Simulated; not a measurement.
**Single-point calculation, with input and output: SiC**

- system: SiC (P1, 4 atoms in the cell)
- method: DFT, PBE, plane waves, PAW, no spin polarisation (unnamed code)

The structure derives from an entry of the Crystallography Open Database. Figures and captions count atoms from 1; the log counts them from 0 in places.

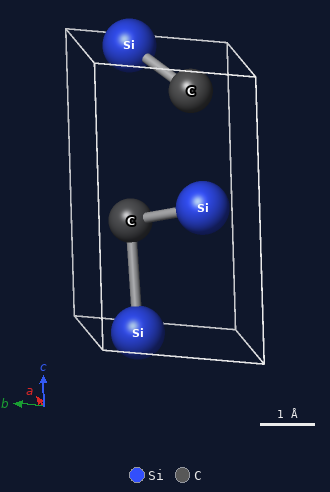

Fig. 1: The structure as given in the input (ball-and-stick view of the cell of the calculation, set on other vectors, seen at an oblique angle). An atom can appear more than once, as a periodic image.

**The input**
```yaml
crystal:
  lattice:
    - [3.0079734072, -0.0742539049, 0.2622492263]
    - [-1.5682924716, 2.8797184858, -0.1003442135]
    - [0.4303754441, 0.0583279739, 5.4049803765]
  atoms:
    - { symbol: Si, position: [0.3195181838, 0.6672077337, -0.0004724217] }
    - { symbol: Si, position: [0.6456765408, 0.2930574976, 0.4878272766] }
    - { symbol: C, position: [0.3370396945, 0.6938275728, 0.3895353723] }
    - { symbol: C, position: [0.6977655809, 0.3459071959, 0.8931097728] }
kpoints:
  mp_grid: { grid: [12, 12, 6] }
hamiltonian:
  xc: pbe
  pseudopotentials: { kind: paw, source: jth }
scf:
  occupations: { method: gaussian, width: 0.05 }
  algorithm: density_mixing
output:
  forces: true
  eigenvalues: true
  stress: true
```

Hardware: 2 threads of Intel Xeon (Granite Rapids), 32 GiB of memory available, shared host.

Launched with:
```bash
dft run input.yaml --threads 2 --pin off --max-ram 5120MiB --backend cpu --events-out ev --progress --plain --runs-dir out
```

**Log**
```
Warning: [file] the checks of this Si dataset prove no rule for summing its radial tables, as where they were carried onto another mesh than they were made on, and Gregory's rule is taken, under which a leading mesh point left out moves its sums only by what lay on the interval it spanned. That does not make them correct, and they differ from Quantum ESPRESSO's on this file; a re-export a fraction of a mesh step off can move them. hamiltonian.pseudopotentials.radial_quadrature: simpson_from_first_knot sums it by `pw.x`'s rule; on a PAW file no value gives `pw.x`'s numbers. What more to know: hamiltonian.pseudopotentials.radial_quadrature, in the input reference
Warning: [file] the checks of this C dataset prove no rule for summing its radial tables, as where they were carried onto another mesh than they were made on, and Gregory's rule is taken, under which a leading mesh point left out moves its sums only by what lay on the interval it spanned. That does not make them correct, and they differ from Quantum ESPRESSO's on this file; a re-export a fraction of a mesh step off can move them. hamiltonian.pseudopotentials.radial_quadrature: simpson_from_first_knot sums it by `pw.x`'s rule; on a PAW file no value gives `pw.x`'s numbers. What more to know: hamiltonian.pseudopotentials.radial_quadrature, in the input reference
Engine: dft, x86_64-unknown-linux-gnu
Pseudopotentials: kind: paw
Pseudopotential: Si, paw, valence charge 4, recommended cutoff 390 eV (normal), Si.paw
Pseudopotential: C, paw, valence charge 4, recommended cutoff 780 eV (normal), C.paw
Functional definition: PBE
  parameter kappa = 0.804
  parameter beta = 0.06672455060314922
  exchange = pbe_x(kappa = kappa, mu = beta*pi^2/3)
  correlation = pbe_c(beta = beta)
Crystal: 4 atoms, lattice volume = 45.861 Å³
Basis set: ecut = 780 eV, 2259 PW (Γ), exchange–correlation on 80×90×144 points (8 copies of the dense FFT grid, shifted against one another)
Bands: 12, of which v1, the nominal top of the filled ones, is band 8 counted from 1 (7 counted from 0)
Symmetry: 1 space group operations
Space group: P1 (ITA 1), of the structure as read, at distance tolerance 3.6e-5 Å
k-points: 436 of 864 (time reversal used)
Non-local potential: Si, projectors of the file, l = 0: 2, l = 1: 2
Non-local potential: C, projectors of the file, l = 0: 2, l = 1: 2
PAW form: soft (Blöchl's): semilocal exchange-correlation on the pseudo side does not see the compensation charge
PAW one-centre angular grid: Si, 110 points (default); XC on 97 of its mesh's 825 points in the sphere
PAW one-centre angular grid: C, 110 points (default); XC on 81 of its mesh's 739 points in the sphere
Initial density: superposition of atomic densities (chi_scale 0.1, normalization cell, long waves kept (reshape's long-wave potential 0.00 eV rms))
Initial wavefunctions: pseudopotential atomic-orbital guess
Functional: x = pbe(κ = 0.804, μ = 0.2195149727645171), c = pbe(β = 0.06672455060314922)
SCF iter   1: F=—  HF=-1775.407425 eV  |F-HF|=—  |Δ(HF+E_count)|=         —  Δρ=1.28e-1  dr2=9.65e0  ethr=3.10e-3  ⟨swp⟩=9.3  Hψ=51260  notcnv=0
preconditioner: auto → none  [insulator: Δε(μ)=2.484 eV  Ē_g=11.577 eV  σ=0.050 eV  W_gap=1.00  n_scr=4 (ndim 8)  ℏωp=21.9 eV  f_vac=0.003  D(μ)=0.00/eV (n_scr^D=0)  ε∞_Penn≈4.6]
SCF iter   2: F=—  HF=-1772.837042 eV  |F-HF|=—  |Δ(HF+E_count)|=    2.57e0  Δρ=5.40e-2  dr2=1.00e0  ethr=3.10e-3  ⟨swp⟩=5.3  Hψ=20112  notcnv=0
SCF iter   3: F=—  HF=-1772.579093 eV  |F-HF|=—  |Δ(HF+E_count)|=   2.58e-1  Δρ=1.98e-2  dr2=9.52e-2  ethr=3.10e-3  ⟨swp⟩=2.3  Hψ=11779  notcnv=0
SCF iter   4: F=—  HF=-1772.580092 eV  |F-HF|=—  |Δ(HF+E_count)|=   1.00e-3  Δρ=4.72e-3  dr2=1.82e-2  ethr=5.95e-4  ⟨swp⟩=2.8  Hψ=9936  notcnv=0
SCF iter   5: F=—  HF=-1772.575934 eV  |F-HF|=—  |Δ(HF+E_count)|=   4.16e-3  Δρ=1.04e-3  dr2=5.52e-4  ethr=1.14e-4  ⟨swp⟩=2.6  Hψ=10081  notcnv=0
SCF iter   6: F=—  HF=-1772.576052 eV  |F-HF|=—  |Δ(HF+E_count)|=   1.18e-4  Δρ=3.14e-4  dr2=4.94e-5  ethr=3.45e-6  ⟨swp⟩=3.9  Hψ=12374  notcnv=0
SCF iter   7: F=—  HF=-1772.575881 eV  |F-HF|=—  |Δ(HF+E_count)|=   1.71e-4  Δρ=1.50e-4  dr2=7.38e-6  ethr=3.09e-7  ⟨swp⟩=3.3  Hψ=11387  notcnv=0
SCF iter   8: F=—  HF=-1772.575873 eV  |F-HF|=—  |Δ(HF+E_count)|=   8.28e-6  Δρ=4.28e-5  dr2=3.32e-7  ethr=4.62e-8  ⟨swp⟩=3.9  Hψ=12256  notcnv=0
SCF iter   9: F=-1772.575873 eV  HF=-1772.575873 eV  |F-HF|=1.98e-7  |Δ(HF+E_count)|=   4.63e-7  Δρ=1.48e-5  dr2=3.91e-8  ethr=6.25e-10  ⟨swp⟩=10.7  Hψ=43185  notcnv=0
SCF 1 converged in 9 iterations: F = -1772.575873 eV  dr2 = 3.91e-8
  greatest PAW one-centre occupation: 0.436 electrons in one spin orbital (limit 2), on the C atom at site 2 (counted from 0), in its partial waves of l = 0
SCF converged after 9 iterations
Free energy (F): -1772.575873 eV
Harris-Foulkes:  -1772.575873 eV  (|F-HF|=1.98e-7)
Internal energy: -1772.575873 eV  (E = F + TS)
E sigma→0 (E₀):  -1772.575873 eV
Fermi energy:    9.608555 eV
--- Per-component energies (eV) ---
  E_band       = 42.114270
  E_kinetic    = 266.570991
  E_local      = -208.197326  (includes V_loc(G=0)·N_el)
  E_nonlocal   = 79.110013
  E_hartree    = 67.456232
  E_xc         = -248.070059
  E_vxc        = -215.315268  (∫ρ·V_xc dr)
  E_paw        = -1181.794894  (= ΣΔE_a)
  E_vpaw       = -14.965537  (= ΣTr[D̂ρ^β])
  E_aug_tail   = 0.000017  (compensation charges beyond the density's cutoff)
  E_ewald      = -547.650847
  E_smearing   = -0.000000  (= −TS)
  E_closure    = 0.000000  (closes the sum)
  Σ components = -1772.575873   (vs F -1772.575873, Δ=0.00e0)
--- Forces (eV/Å), atoms counted from 1 ---
  atom   1  Si     1.83899694     1.17605196     0.71900980
  atom   2  Si    -0.84157640     2.60928438     1.99980479
  atom   3  C      1.02607776    -2.23911336    -1.60176535
  atom   4  C     -2.02349001    -1.54631251    -1.11707570
  max |Σ_I F_I| component: 8.95e-5 eV/Å
--- Stress (GPa, compression-positive) ---
        7.724237      11.161481     -15.661242
       11.161480     -19.453530      -1.538060
      -15.661242      -1.538060     -20.316372
  P = ⅓ Tr σ = -10.6819 GPa (-106.819 kbar)
--- Band table (eV; the first three rows and the last of 436) ---
  k-point 0: bands = ["-6.4614", "-3.6926", "0.6963", "6.1367", "7.6364", "7.7841", "8.5176", "9.1656", "12.0798", "12.4666", "14.2621", "14.9863"]
  k-point 1: bands = ["-6.3495", "-4.0318", "1.2470", "6.1588", "7.4181", "7.7650", "8.2375", "8.7083", "12.2479", "13.0092", "14.2430", "14.7304"]
  k-point 2: bands = ["-6.0259", "-4.7171", "2.5600", "5.9698", "6.3394", "7.6433", "7.9535", "8.5861", "12.5207", "13.4078", "14.2208", "14.8034"]
  k-point 435: bands = ["-3.1115", "-2.3327", "0.6543", "1.1707", "5.1230", "5.2483", "6.3892", "7.1301", "10.9690", "11.5647", "12.4143", "14.0584"]
```

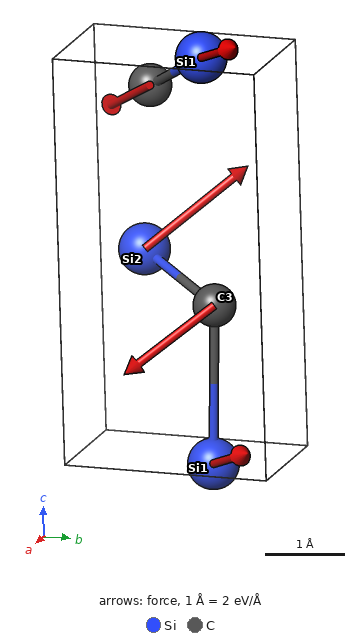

Fig. 2: Forces on the atoms as red arrows (ball-and-stick view of the cell of the calculation, set on other vectors, seen slightly off an axis; atoms are numbered from 1 in the order of the input). The largest act on Si2 (3.39 eV/Å); C3 (2.94 eV/Å); C4 (2.78 eV/Å); Si1 (2.30 eV/Å). The geometry is not a stationary point of this energy.

**Summary**

- outcome: converged
- space group (tolerance 0.01 Å): P1 (1)
- electrons treated: 16
- free energy: −1772.5759 eV
- Fermi energy: 9.609 eV
- gap on the k-point mesh: 0.89 eV
- pressure: −10.68 GPa
- largest force (length of the vector): 3.393 eV/Å
- wall time: 18 s (CPU time 36 s)
- peak memory: 1 GiB

**Notes**

Settings chosen away from the usual ones: scf.algorithm set to density_mixing; hamiltonian.pseudopotentials set to {"kind": "paw", "source": "jth"}; basis.ecutwfc removed.
